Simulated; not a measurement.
# Geometry relaxation of CrW6Si16 (part 1 of 3)

- system: CrW6Si16 (defect cell, 23 atoms in the cell)
- method: DFT PBE, scalar-relativistic, plane waves, PAW, spin-polarised

The structure derives from an entry of the Crystallography Open Database. It belongs to a series of runs on one base structure; here: Cr on a W site beside a W vacancy, charge +0, atoms relaxed. Figures and captions count atoms from 1; the log counts them from 0 in places.

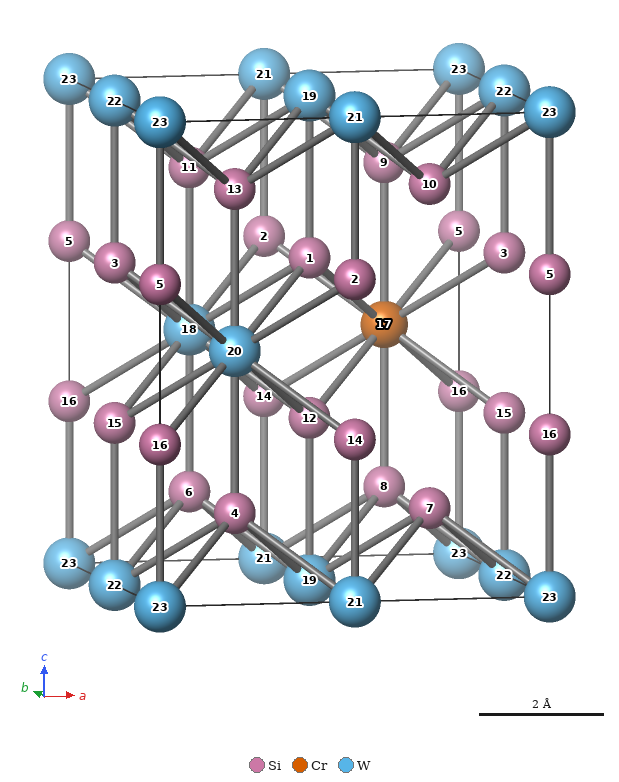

Fig. 1: The starting structure (ball-and-stick view of the cell of the calculation, seen slightly off an axis; atoms are numbered from 1 in the order of the input).

Summary

| quantity | value |
| --- | --- |
| outcome | converged |
| electrons treated | 162 |
| free energy | −75864.1507 eV |
| Fermi energy | 14.609 eV |
| gap on the k-point mesh | none (metallic) |
| net moment of the cell | 0.00 μB |
| integrated absolute moment | 0.00 μB |
| final volume | 328.09 Å³ |
| largest force (length of the vector) at the end | 0.007 eV/Å |
| hardware | 4 threads of Intel Xeon @ 2.50GHz (Skylake/Cascade Lake), 189 GiB of memory available, shared host |
| wall time | 2.3 min (CPU time 7.9 min) |
| peak memory | 1.4 GiB |

Notes

The program warns: some starting moments were not kept. Spin–orbit coupling is left out, which matters for W.

Input file
```yaml
crystal:
  lattice:
    - [0.0, -6.4579906303, 0.0]
    - [-6.4579906303, 0.0, 0.0]
    - [0.0, 0.0, -7.866827823]
  atoms:
    - { symbol: Si, position: [0.5, 0.5, 0.6654255944] }
    - { symbol: Si, position: [0.5, 0.0, 0.6654255944] }
    - { symbol: Si, position: [0.0, 0.5, 0.6654255944] }
    - { symbol: Si, position: [0.25, 0.25, 0.1654255944] }
    - { symbol: Si, position: [0.0, 0.0, 0.6654255944] }
    - { symbol: Si, position: [0.25, 0.75, 0.1654255944] }
    - { symbol: Si, position: [0.75, 0.25, 0.1654255944] }
    - { symbol: Si, position: [0.75, 0.75, 0.1654255944] }
    - { symbol: Si, position: [0.75, 0.75, 0.8345744056] }
    - { symbol: Si, position: [0.75, 0.25, 0.8345744056] }
    - { symbol: Si, position: [0.25, 0.75, 0.8345744056] }
    - { symbol: Si, position: [0.5, 0.5, 0.3345744056] }
    - { symbol: Si, position: [0.25, 0.25, 0.8345744056] }
    - { symbol: Si, position: [0.5, 0.0, 0.3345744056] }
    - { symbol: Si, position: [0.0, 0.5, 0.3345744056] }
    - { symbol: Si, position: [1.0, 1.0, 0.3345744056] }
    - { symbol: Cr, position: [0.75, 0.75, 0.5], spin: 3.0 }
    - { symbol: W, position: [0.25, 0.75, 0.5] }
    - { symbol: W, position: [0.5, 0.5, 0.0] }
    - { symbol: W, position: [0.25, 0.25, 0.5] }
    - { symbol: W, position: [0.5, 0.0, 0.0] }
    - { symbol: W, position: [0.0, 0.5, 0.0] }
    - { symbol: W, position: [0.0, 1.0, 1.0] }
basis:
  ecutwfc: 420
  xc_grid: 2
kpoints:
  mp_grid: { grid: [4, 4, 3], shift: [0.5, 0.5, 0.0] }
hamiltonian:
  xc: pbe
scf:
  occupations: { method: gaussian, width: 0.1 }
output:
  forces: true
  stress: false
  eigenvalues: true
  populations: true
  write_density: true
  write_potential: true
  elf: true
  volumetric_format: npy
magnetization:
  spin_polarized: true
relax:
  adjacent_minimum: "off"
  f_tol: 0.02
  max_steps: 60
```

Launch command:
```bash
dft run input.yaml --threads 4 --pin off --max-ram 10240MiB --backend cpu --events-out ev --progress --plain --runs-dir out
```

Log
```
Engine: dft, x86_64-unknown-linux-gnu
Pseudopotentials: kind: paw
Pseudopotential: Si, paw, valence charge 4, recommended cutoff 420 eV (normal), Si.paw
Pseudopotential: Cr, paw, valence charge 14, recommended cutoff 420 eV (normal), Cr.paw
Pseudopotential: W, paw, valence charge 14, recommended cutoff 420 eV (normal), W.paw
Functional definition: PBE
  parameter kappa = 0.804
  parameter beta = 0.06672455060314922
  exchange = pbe_x(kappa = kappa, mu = beta*pi^2/3)
  correlation = pbe_c(beta = beta)
Crystal: 23 atoms, lattice volume = 328.091 Å³
Basis set: ecut = 420 eV, 6383 PW (Γ), exchange–correlation on 90×90×108 points (8 copies of the dense FFT grid, shifted against one another)
Bands: 106, of which v1, the nominal top of the filled ones, is band 81 counted from 1 (80 counted from 0)
Symmetry: 8 space group operations
Space group: Pmmm (ITA 47), of the structure as read, at distance tolerance 6.9e-5 Å
Magnetic group: BNS 47.249 (UNI 347), of the structure as read, at distance tolerance 6.9e-5 Å
k-points: 8 of 48
Non-local potential: Si, projectors of the file, l = 0: 2, l = 1: 2, l = 2: 2
Non-local potential: Cr, projectors of the file, l = 0: 3, l = 1: 2, l = 2: 3, l = 3: 1
Non-local potential: W, projectors of the file, l = 0: 3, l = 1: 2, l = 2: 2, l = 3: 1
PAW form: soft (Blöchl's): semilocal exchange-correlation on the pseudo side does not see the compensation charge
PAW one-centre angular grid: Si, 110 points (default); XC on 64 Gauss nodes
PAW one-centre angular grid: Cr, 590 points (default); XC on 64 Gauss nodes
PAW one-centre angular grid: W, 590 points (default); XC on 64 Gauss nodes
Initial density: superposition of atomic densities (chi_scale 0.1, normalization cell)
Starting moments: Σ|m| = 3 μB on 1 of 23 sites
Initial wavefunctions: pseudopotential atomic-orbital guess
Functional: x = pbe(κ = 0.804, μ = 0.2195149727645171), c = pbe(β = 0.06672455060314922)
SCF iter   1: F=—  HF=-75865.318547 eV  |F-HF|=—  |Δ(HF+E_count)|=         —  Δρ=4.67e-2 (↑4.67e-2 ↓2.28e-2)  dr2=1.89e1  dr2_m=7.33e-1  M=1.201 μB ∫|m|=2.899 μB  β_m=0.30  ethr=3.10e-3  ⟨swp⟩=7.5  Hψ=7917  notcnv=0
Mixer restart at iter 1: flushing history
preconditioner: auto → Kerker (q_TF=auto, 2.426 Å⁻¹)  [metal: Δε(μ)=0.083 eV  Ē_g=7.465 eV  σ=0.100 eV  W_gap=0.43  n_scr=82 (ndim 8)  ℏωp=21.1 eV  f_vac=0.000  D(μ)=5.56/eV (n_scr^D=28)]
spin=Collinear: Kerker preconditioning applied to the charge; magnetization (m = ρ↑ − ρ↓) channel mixes plain (no charge-response kernel on spin).
SCF iter   2: F=—  HF=-75864.327561 eV  |F-HF|=—  |Δ(HF+E_count)|=   9.91e-1  Δρ=2.16e-2 (↑2.16e-2 ↓1.52e-2)  dr2=5.21e0  dr2_m=2.30e-1  M=1.197 μB ∫|m|=2.804 μB  β_m=0.40  ethr=3.10e-3  ⟨swp⟩=3.4  Hψ=3391  notcnv=0  defer=276
SCF iter   3: F=—  HF=-75863.634380 eV  |F-HF|=—  |Δ(HF+E_count)|=   6.93e-1  Δρ=1.12e-2 (↑1.12e-2 ↓1.09e-2)  dr2=1.59e0  dr2_m=1.23e-1  M=1.065 μB ∫|m|=2.577 μB  β_m=0.66  ethr=3.10e-3  ⟨swp⟩=2.6  Hψ=2224  notcnv=0  defer=277
SCF iter   4: F=—  HF=-75863.641358 eV  |F-HF|=—  |Δ(HF+E_count)|=   6.98e-3  Δρ=7.11e-3 (↑2.88e-3 ↓7.11e-3)  dr2=2.44e-1  dr2_m=6.87e-2  M=0.645 μB ∫|m|=2.004 μB  β_m=0.83  ethr=9.83e-4  ⟨swp⟩=3.9  Hψ=3132  notcnv=0  defer=285
SCF iter   5: F=—  HF=-75863.862715 eV  |F-HF|=—  |Δ(HF+E_count)|=         —  Δρ=1.25e-2 (↑1.25e-2 ↓1.02e-2)  dr2=6.67e-2  dr2_m=3.82e-1  M=0.126 μB ∫|m|=0.987 μB  β_m=0.83  ethr=1.51e-4  ⟨swp⟩=2.8  Hψ=2322  notcnv=0  defer=285
Mixer restart at iter 5: flushing history
SCF iter   6: F=—  HF=-75863.857119 eV  |F-HF|=—  |Δ(HF+E_count)|=   5.60e-3  Δρ=7.28e-3 (↑5.31e-3 ↓7.28e-3)  dr2=3.50e-2  dr2_m=1.18e-1  M=0.053 μB ∫|m|=0.557 μB  β_m=0.92  ethr=4.11e-5  ⟨swp⟩=3.1  Hψ=3296  notcnv=0  defer=279
SCF iter   7: F=—  HF=-75863.857228 eV  |F-HF|=—  |Δ(HF+E_count)|=   1.09e-4  Δρ=5.22e-3 (↑5.22e-3 ↓4.51e-3)  dr2=3.13e-1  dr2_m=4.66e-4  M=0.019 μB ∫|m|=0.240 μB  β_m=0.67  ethr=2.16e-5  ⟨swp⟩=3.8  Hψ=3344  notcnv=0  defer=279
SCF iter   8: F=—  HF=-75863.852994 eV  |F-HF|=—  |Δ(HF+E_count)|=   4.23e-3  Δρ=6.90e-4 (↑4.74e-4 ↓6.90e-4)  dr2=1.91e-3  dr2_m=8.71e-4  M=0.002 μB ∫|m|=0.075 μB  β_m=0.66  ethr=2.16e-5  ⟨swp⟩=3.6  Hψ=3486  notcnv=0  defer=276
SCF iter   9: F=—  HF=-75863.853198 eV  |F-HF|=—  |Δ(HF+E_count)|=   2.04e-4  Δρ=2.71e-4 (↑2.17e-4 ↓2.71e-4)  dr2=5.68e-4  dr2_m=1.41e-4  M=-0.000 μB ∫|m|=0.036 μB  β_m=0.83  ethr=1.18e-6  ⟨swp⟩=2.0  Hψ=2576  notcnv=0  defer=276
SCF iter  10: F=—  HF=-75863.853327 eV  |F-HF|=—  |Δ(HF+E_count)|=   1.29e-4  Δρ=1.21e-4 (↑1.21e-4 ↓6.46e-5)  dr2=1.83e-4  dr2_m=3.86e-6  M=-0.001 μB ∫|m|=0.009 μB  β_m=0.78  ethr=3.51e-7  ⟨swp⟩=2.5  Hψ=2946  notcnv=0  defer=276
SCF iter  11: F=—  HF=-75863.853348 eV  |F-HF|=—  |Δ(HF+E_count)|=   2.05e-5  Δρ=5.38e-5 (↑5.38e-5 ↓2.18e-5)  dr2=2.61e-5  dr2_m=2.10e-6  M=-0.000 μB ∫|m|=0.006 μB  β_m=0.89  ethr=1.13e-7  ⟨swp⟩=2.1  Hψ=2454  notcnv=0  defer=276
SCF iter  12: F=—  HF=-75863.853356 eV  |F-HF|=—  |Δ(HF+E_count)|=   7.87e-6  Δρ=1.18e-5 (↑1.18e-5 ↓1.14e-5)  dr2=6.11e-6  dr2_m=1.92e-8  M=-0.000 μB ∫|m|=0.001 μB  β_m=0.94  ethr=1.61e-8  ⟨swp⟩=2.5  Hψ=2546  notcnv=0  defer=276
SCF iter  13: F=—  HF=-75863.853357 eV  |F-HF|=—  |Δ(HF+E_count)|=   1.44e-6  Δρ=9.16e-6 (↑9.01e-6 ↓9.16e-6)  dr2=2.29e-6  dr2_m=4.94e-10  M=0.000 μB ∫|m|=0.000 μB  β_m=0.97  ethr=3.77e-9  ⟨swp⟩=2.0  Hψ=2512  notcnv=0  defer=276
SCF iter  14: F=-75863.853351 eV  HF=-75863.853358 eV  |F-HF|=6.88e-6  |Δ(HF+E_count)|=   7.47e-7  Δρ=1.81e-5 (↑1.81e-5 ↓1.64e-5)  dr2=7.15e-6  dr2_m=2.98e-9  M=0.000 μB ∫|m|=0.000 μB  ethr=1.42e-9  ⟨swp⟩=18.8  Hψ=15423  notcnv=0
WARN: the starting moments were not kept: the SCF closed with an absolute magnetisation of 1.6e-4 μB, where they sum to 3 μB in size (1 site). That is at most 0.1 of that sum. Measured as dr2_m measures the in/out step, that magnetisation stands 7.6e-9 eV from none, at or under the dr2_threshold of 1.0e-5 eV: it is no larger than a step whose dr2_m would equal this threshold. The system may hold no moment; this SCF shows only that its start led to no more than that. To try another start: raise the starting moments (crystal.atoms[].spin, magnetization.per_species, magnetization.initial_magnetization, or on a non-collinear deck that types none of these the spinor_matrix: blocks that start its atoms; where the total moment is fixed, keep their sum and leave initial_magnetization as it is; typed ones take the place of any that the run laid by itself, positive ones on a crystal's lanthanoids without a Hubbard term where scf.initial_density.shell_occupations: [] is typed) or, if the notice of its spin-set hold's release reads "site moments contracting" or "site moments show no strong build", lengthen the hold (scf.mixing.spin_hold: { on: { confirm: 4 } }). Each may lead to a state that holds a moment. A second SCF, from the converged charge density, with the starting moments and any scf.initial_density.shell_occupations laid on it anew, would have followed, and was not run: the deck does not ask for one (magnetization.retry_lost_moments is false, the default). To let it run, set magnetization.retry_lost_moments: true and run the deck again, where that key's refused combinations let it; where memory then withholds it, that run's warning says so.
SCF 1 converged in 14 iterations: F = -75863.853351 eV  dr2 = 7.15e-6
  greatest PAW one-centre occupation: 1.000 electrons in one spin orbital (limit 2), on the Cr atom at site 16 (counted from 0), in its partial waves of l = 0
relax step   1: F+E_penalty+E_count = -75863.85335080 eV  Δ(F+E_penalty+E_count) = +0.000e0 eV  max|allowed force component| = 8.368e-1 eV/Å  Δτ_max = 0.0000 Å  (14 SCF iters, dr2 threshold 1.00e-5 eV, accepted)
Initial density: handed on by an earlier stage of this run
Starting moments: Σ|m| = 3 μB on 1 of 23 sites; this step starts from the density that it was given
Initial wavefunctions: those handed on with the density
iter 1 solved again at ethr=7.64e-5 eV; its pass at ethr=3.10e-3 eV (dr2=1.24e-1 eV) is discarded
SCF iter   1: F=—  HF=-75864.160530 eV  |F-HF|=—  |Δ(HF+E_count)|=         —  Δρ=2.14e-3 (↑2.14e-3 ↓2.13e-3)  dr2=1.25e-1  dr2_m=9.48e-9  M=0.000 μB ∫|m|=0.000 μB  β_m=0.30  ethr=7.64e-5  ⟨swp⟩=1.8  Hψ=5149  notcnv=0  defer=272
preconditioner: auto → Kerker (q_TF=auto, 2.426 Å⁻¹)  [metal: Δε(μ)=0.105 eV  Ē_g=7.241 eV  σ=0.100 eV  W_gap=0.49  n_scr=82 (ndim 8)  ℏωp=21.1 eV  f_vac=0.000  D(μ)=4.30/eV (n_scr^D=18)]
spin=Collinear: Kerker preconditioning applied to the charge; magnetization (m = ρ↑ − ρ↓) channel mixes plain (no charge-response kernel on spin).
SCF iter   2: F=—  HF=-75864.148951 eV  |F-HF|=—  |Δ(HF+E_count)|=   1.16e-2  Δρ=1.52e-3 (↑1.52e-3 ↓1.52e-3)  dr2=6.59e-2  dr2_m=4.91e-9  M=0.000 μB ∫|m|=0.000 μB  β_m=0.58  ethr=7.64e-5  ⟨swp⟩=1.0  Hψ=1696  notcnv=0  defer=272
preconditioner: auto → Resta (q_TF=auto, 2.426 Å⁻¹)  ε∞=9.5  [insulator: Δε(μ)=0.116 eV  Ē_g=7.237 eV  σ=0.100 eV  W_gap=0.54  n_scr=82 (ndim 8)  ℏωp=21.1 eV  f_vac=0.000  D(μ)=4.32/eV (n_scr^D=18)  ε∞_Penn≈9.5]
spin=Collinear: Resta preconditioning applied to the charge; magnetization (m = ρ↑ − ρ↓) channel mixes plain (no charge-response kernel on spin).
SCF iter   3: F=—  HF=-75864.147923 eV  |F-HF|=—  |Δ(HF+E_count)|=   1.03e-3  Δρ=8.09e-4 (↑8.09e-4 ↓8.08e-4)  dr2=7.30e-3  dr2_m=1.31e-9  M=0.000 μB ∫|m|=0.000 μB  β_m=0.53  ethr=4.07e-5  ⟨swp⟩=2.0  Hψ=3002  notcnv=0  defer=272
SCF iter   4: F=—  HF=-75864.145947 eV  |F-HF|=—  |Δ(HF+E_count)|=   1.98e-3  Δρ=2.08e-4 (↑2.08e-4 ↓2.08e-4)  dr2=1.45e-3  dr2_m=2.28e-10  M=0.000 μB ∫|m|=0.000 μB  β_m=0.59  ethr=4.51e-6  ⟨swp⟩=2.0  Hψ=2922  notcnv=0  defer=272
SCF iter   5: F=—  HF=-75864.145571 eV  |F-HF|=—  |Δ(HF+E_count)|=   3.75e-4  Δρ=1.59e-4 (↑1.59e-4 ↓1.58e-4)  dr2=3.81e-4  dr2_m=6.74e-11  M=0.000 μB ∫|m|=0.000 μB  β_m=0.59  ethr=8.97e-7  ⟨swp⟩=2.0  Hψ=2174  notcnv=0  defer=272
SCF iter   6: F=—  HF=-75864.145731 eV  |F-HF|=—  |Δ(HF+E_count)|=   1.60e-4  Δρ=1.06e-4 (↑1.06e-4 ↓1.06e-4)  dr2=2.02e-4  dr2_m=2.10e-11  M=0.000 μB ∫|m|=0.000 μB  β_m=0.79  ethr=2.35e-7  ⟨swp⟩=2.0  Hψ=2878  notcnv=0  defer=272
SCF iter   7: F=—  HF=-75864.145801 eV  |F-HF|=—  |Δ(HF+E_count)|=   6.98e-5  Δρ=6.39e-5 (↑6.39e-5 ↓6.38e-5)  dr2=8.07e-5  dr2_m=1.08e-11  M=0.000 μB ∫|m|=0.000 μB  β_m=0.80  ethr=1.25e-7  ⟨swp⟩=2.0  Hψ=1894  notcnv=0  defer=272
SCF iter   8: F=—  HF=-75864.145806 eV  |F-HF|=—  |Δ(HF+E_count)|=   5.04e-6  Δρ=1.87e-5 (↑1.86e-5 ↓1.87e-5)  dr2=6.41e-6  dr2_m=4.58e-12  M=-0.000 μB ∫|m|=0.000 μB  β_m=0.90  ethr=4.98e-8  ⟨swp⟩=2.0  Hψ=2896  notcnv=0  defer=272
SCF iter   9: F=-75864.145805 eV  HF=-75864.145808 eV  |F-HF|=2.55e-6  |Δ(HF+E_count)|=   1.63e-6  Δρ=1.15e-5 (↑1.15e-5 ↓1.15e-5)  dr2=2.90e-6  dr2_m=1.92e-13  M=-0.000 μB ∫|m|=0.000 μB  ethr=3.96e-9  ⟨swp⟩=18.3  Hψ=14557  notcnv=0
the starting moments were not kept: the SCF closed with an absolute magnetisation of 1.5e-6 μB, where they sum to 3 μB in size (1 site). That is at most 0.1 of that sum. Measured as dr2_m measures the in/out step, that magnetisation stands 5.2e-13 eV from none, at or under the dr2_threshold of 4.4e-5 eV: it is no larger than a step whose dr2_m would equal this threshold.
SCF 2 converged in 9 iterations: F = -75864.145805 eV  dr2 = 2.90e-6
relax step   2: F+E_penalty+E_count = -75864.14580531 eV  Δ(F+E_penalty+E_count) = -2.925e-1 eV  max|allowed force component| = 1.445e-1 eV/Å  Δτ_max = 0.0750 Å  (9 SCF iters, dr2 threshold 4.38e-5 eV, accepted)
```
